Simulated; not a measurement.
# Te_C (+2) in a 108-atom cell of SiC (P6_3mc), part 2 of 2

How does the lattice of SiC (P6_3mc) respond to Te_C at charge +2, and which states lie at the filling edge? The model is a cell of 108 host atoms with 1 C taken out and 1 Te put in.

Plane-wave PAW DFT, r2SCAN; relaxation and single points of a defect supercell at fixed charge in a uniform background.

So far: Starting point; Relaxing the atoms, r2SCAN.

## (3) Single point on the relaxed structure

Level of this step: plane-wave PAW DFT, r2SCAN; single point of a charged defect supercell on the structure relaxed with r2SCAN; PAW set soft_1.

The relaxed structure is kept and the sampling changed to a 2×2×2 shifted mesh. This run also reports how far each state near the gap is spread.

The sampling is now a 2×2×2 shifted mesh.

qp2.point/input.yaml reads:

```yaml
crystal:
  checkpoint: "../qp2.relax.run"
  host: checkpoint
total_charge: 2
basis:
  ecutwfc: 500
  xc_grid: 2
hamiltonian:
  xc: r2scan
  pseudopotentials: { kind: paw, paw: { folder: soft_1 } }
kpoints:
  mp_grid: { grid: [2, 2, 2], shift: [0.5, 0.5, 0.5] }
scf:
  occupations: { method: fermi_dirac, width: 0.01 }
  max_iter: 80
output:
  forces: true
  eigenvalues: true
  charged_corrections:
    epsilon: [7.09, 7.09, 7.35]
    static_epsilon: [10.43, 10.43, 10.95]
    defect_position: [0.666667, 0.666667, 0.374367]
  eigenstates: { localisation: true }
  populations: true
  band_densities: [{ bands: [v1, v1] }, { bands: [c1, c1] }]
  write_density: true
  write_potential: true
  volumetric_format: npy
  elf: true
checkpoint:
  read: "../qp2.relax.run"
  write: "../qp2.point.run"
  compress: false
  write_wavefunctions: false
  write_every: 100000
```

The run is started by

```bash
dft run input.yaml --threads 4 --pin off --max-ram 15073MiB --backend cpu --events-out ev --progress --plain --runs-dir out
```

Numbers of over 12 decimals in the logs are rounded to 6 here.

What it wrote:

```text
[...]
crystal.checkpoint: the structure is that of <dir>, a `relax` run, at its step 7: its result, under r2scan at a charge of 2 e; 108 atoms read, 0 with a starting moment; crystal.structure_sha256 for this input is
[...]
Crystal: 108 atoms, lattice volume = 1116.095 Å³
Basis set: ecut = 500 eV, 28399 PW (Γ), exchange–correlation on 144×144×240 points (8 copies of the dense FFT grid, shifted against one another)
Bands: 329, of which v1, the nominal top of the filled ones, is band 221 counted from 1 (220 counted from 0)
Symmetry: 1 space group operations
[...]
k-points: 4 of 8 (time reversal used)
[...]
SCF iter   6: F=-54890.164415 eV  HF=-54890.164415 eV  |F-HF|=5.52e-9  |Δ(HF+E_count)|=   9.09e-8  Δρ=2.06e-6  dr2=4.91e-8  dr2_τ=3.49e-9  ethr=2.26e-11  ⟨swp⟩=15.2  Hψ=10557  notcnv=0
SCF 1 converged in 6 iterations: F = -54890.164415 eV  dr2 = 4.91e-8
[...]
SCF converged after 6 iterations
Free energy (F): -54890.164415 eV
[...]
Internal energy: -54890.164415 eV  (E = F + TS)
E sigma→0 (E₀):  -54890.164415 eV
Fermi energy:    10.862194 eV
[...]
--- Forces (eV/Å), atoms counted from 1 ---
  atom   1  Si     0.04587827    -0.02405976     0.03764506
  atom   2  Si    -0.14648735     0.08470747     0.11238773
  [... 5 atoms left out ...]
  atom   8  C      0.16378179    -0.01460788    -0.09185072
  [... 23 atoms left out ...]
  atom  32  C      0.06033764    -0.05185151    -0.05243310
  [... 17 atoms left out ...]
  atom  50  Si     0.02558975     0.11726339     0.02590405
  [... 5 atoms left out ...]
  atom  56  C      0.09312832    -0.13700206    -0.08628436
  [... 5 atoms left out ...]
  atom  62  Si    -0.02681332     0.01925180     0.08349789
  [... 17 atoms left out ...]
  atom  80  C      0.01551640    -0.09200893    -0.05937622
  [... 11 atoms left out ...]
  atom  92  C      0.07831273    -0.02652783    -0.05198238
  [... 5 atoms left out ...]
  atom  98  Si    -0.08597823    -0.08102359     0.02636856
  [... 2 atoms left out ...]
  atom 101  Si     0.05037073    -0.03126648     0.00019546
  [... 2 atoms left out ...]
  atom 104  Te    -0.01892747     0.02073615     0.01610618
  [... 4 atoms left out ...]
  max |Σ_I F_I| component: 2.35e-2 eV/Å
[...]
F Makov-Payne    = n/a  (the rows are of the electrons' constant alone; dft place-levels tells what screens the charge)
[...]
--- Band table (eV) ---
[...]
[... further k-points left out ...]
--- Löwdin populations: 108 sites ---
  site symbol       q [e]
     0     Si      2.9166
     1     Si      2.9360
  [... 5 atoms left out ...]
     7      C      4.9765
  [... 23 atoms left out ...]
    31      C      4.9757
  [... 17 atoms left out ...]
    49     Si      3.1060
  [... 5 atoms left out ...]
    55      C      4.9765
  [... 5 atoms left out ...]
    61     Si      3.1104
  [... 17 atoms left out ...]
    79      C      4.9751
  [... 11 atoms left out ...]
    91      C      4.9757
  [... 5 atoms left out ...]
    97     Si      3.1062
  [... 2 atoms left out ...]
   100     Si      3.0986
  [... 2 atoms left out ...]
   103     Te     15.3396
  [... 4 atoms left out ...]
  spilling = 0.010123 (of n_electrons = 442.000000)
--- Band densities, each state counted as filled ---
  window                                       electrons  max residual (eV)  cut levels
  bands: [v1, v1]                               2.000000             3.3e-9           0
  bands: [c1, c1]                               2.000000             1.5e-4           0
```

Wall time 3.5 min (4 threads of Arm Neoverse V1, shared host); peak memory 8.1 GiB; 14 min of CPU time.

Under r2SCAN at a 2×2×2 shifted mesh the largest force component on this structure is 0.16 eV/Å, so it isn't at rest in these settings.

States next to the filling edge at the first k-point, on the run's own zero (eigenstates.tsv). The participation number counts the atoms that a state is spread over, of 108; bands count from 0.

```csv
spin,band,energy (eV),occupation,participation,largest share on,share
both,215,9.009,2.00,61.0,C7,0.03
both,216,9.104,2.00,58.1,Te104,0.06
both,217,9.238,2.00,70.4,C43,0.03
both,218,9.283,2.00,70.2,Te104,0.03
both,219,9.366,2.00,67.0,C91,0.03
both,220,9.490,2.00,72.2,C43,0.03
both,221,12.160,0.00,53.2,Si50,0.05
both,222,12.427,0.00,84.8,Si62,0.03
both,223,12.509,0.00,45.8,Si101,0.09
both,224,12.761,0.00,83.4,Te104,0.02
both,225,12.853,0.00,76.8,Si50,0.04
```

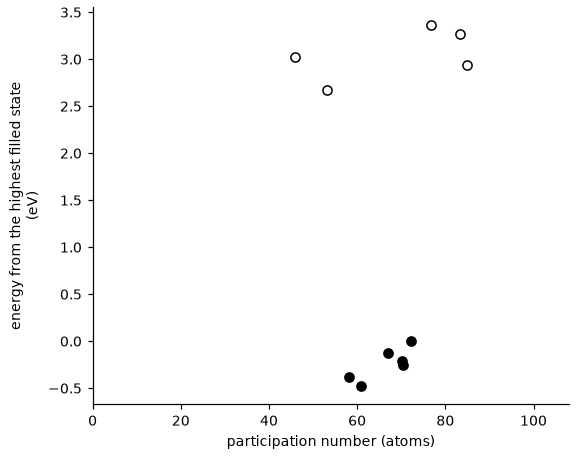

States next to the filling edge at the first k-point: energy against spread. Filled marks are occupied, open marks empty.

Under r2SCAN at the first k-point of a 2×2×2 shifted mesh, the highest filled state is spread over 72 of 108 atoms, and the lowest empty one, 2.67 eV above it, is spread over 53 of 108 atoms.

Valence electrons by atom (Löwdin), nearest atoms first, with the excess over far atoms of the same element, which can also hold differences between inequivalent host sites (the log counts sites from 0):

```csv
atom,distance from the centre (Å),electrons,excess
Te104,0.03,15.340,-
Si98,2.31,3.106,0.181
Si50,2.31,3.106,0.181
Si62,2.32,3.110,0.185
Si101,2.38,3.099,0.173
C32,3.11,4.976,0.004
C92,3.11,4.976,0.004
C8,3.12,4.977,0.005
```

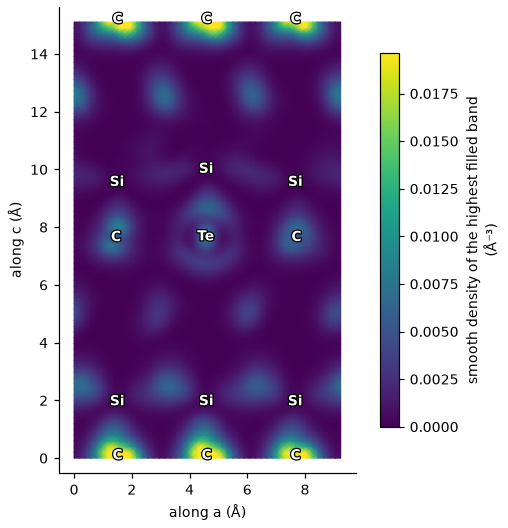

Smooth density of the highest filled band in the ac plane at fractional y = 0.667, through the centre, with atoms of Si and C and Te within 0.45 Å of it.

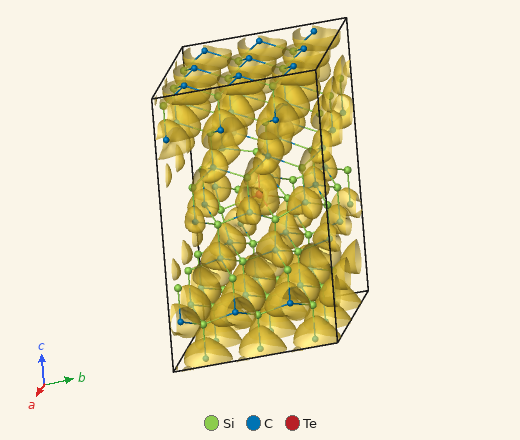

Surface of smooth density of the highest filled band = 0.0028 Å⁻³, which holds about 70 % of the integral of its size.

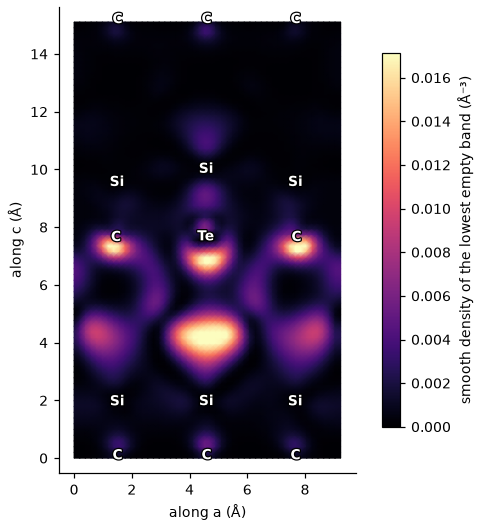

Smooth density of the lowest empty band in the ac plane at fractional y = 0.667, through the centre, with atoms of Si and C and Te within 0.45 Å of it.

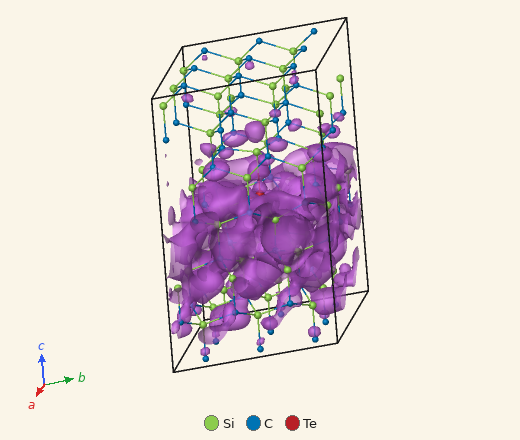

Surface of smooth density of the lowest empty band = 0.0024 Å⁻³, which holds about 70 % of the integral of its size.

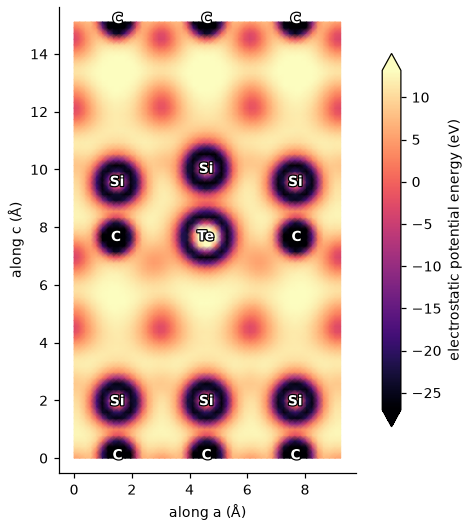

Electrostatic potential energy in the ac plane at fractional y = 0.667, through the centre, with atoms of Si and C and Te within 0.45 Å of it. With pseudopotentials it is smooth inside the atoms' cores, unlike the true potential.

From the caveats of place-levels on the r2SCAN run of this state at a 2×2×2 shifted mesh, each cut to its opening words:

- charge +2: it parts from the run at its places by a charge that spreads by about 2.9 Å along one vector (1.4 Å or more is wide), by its potential at epsilon [7.09, 7.09, [...]

## (4) Results

```
charge                                                                 : +2
total moment                                                           : none, the run has no spin polarisation
energy gained in the first finished relaxation of this state as set up : 22.94 eV, from the randomly displaced start
largest displacement from the ideal sites                              : 0.48 Å
neighbours of Te104                                                    : Si 2.32, Si 2.32, Si 2.32, Si 2.35, C 3.12, C 3.12, C 3.13, C 3.13, C 3.13, C 3.13, C 3.16, C 3.16, C 3.16 Å
move of Te104 off its site                                             : 0.03 Å
highest filled state at the first k-point                              : spread over 72 of 108 atoms
lowest empty state at the first k-point                                : 2.67 eV above it, spread over 53 of 108 atoms
```

In words: At charge +2 the cell relaxes by 22.94 eV from its start (a figure that depends in part on that start) in its first finished relaxation; after the last one (r2SCAN) atoms stand up to 0.48 Å from the ideal sites; at the first k-point the highest filled state is spread over 72 of 108 atoms and the lowest empty one lies 2.67 eV above it. place-levels (r2SCAN) holds charge +2 at 0 μB, and puts (+2/+1) at 1.74 eV above the valence top, with a gap of 2.37 eV. The energy fell by 22.939 eV from the randomly displaced start; against the sites as typed, Si101 ends farthest off, by 0.48 Å, once the mean shift is taken out. Against a neutral run at the same places, place-levels reads the difference in charge as wide (2.88 Å where it is widest against the cell, wide from 1.39 Å); the carrier so read can be that of either run. What this leaves open: r2SCAN makes the gap too small and tends to spread out bound carriers; spin–orbit coupling, which can matter with heavy atoms, is left out; force components of up to 0.16 eV/Å remain in a run at the final settings.

[Logs are printed without paths, hosts, clocks, repeated set-up lines and the standing remarks that a program may print on its own settings, such as how far it seeks lower states.]

[Hosts, paths, dates, database ids (printed as entryN), source tags and the programs' standing remarks are cut or masked in the printed files.]

[A defect's name tells the site on which it was built; relaxed atoms can leave that site.]

[For some hosts the program warned that the k-mesh of the response run may be too coarse for force constants and the static dielectric constant; such warnings are not shown here.]
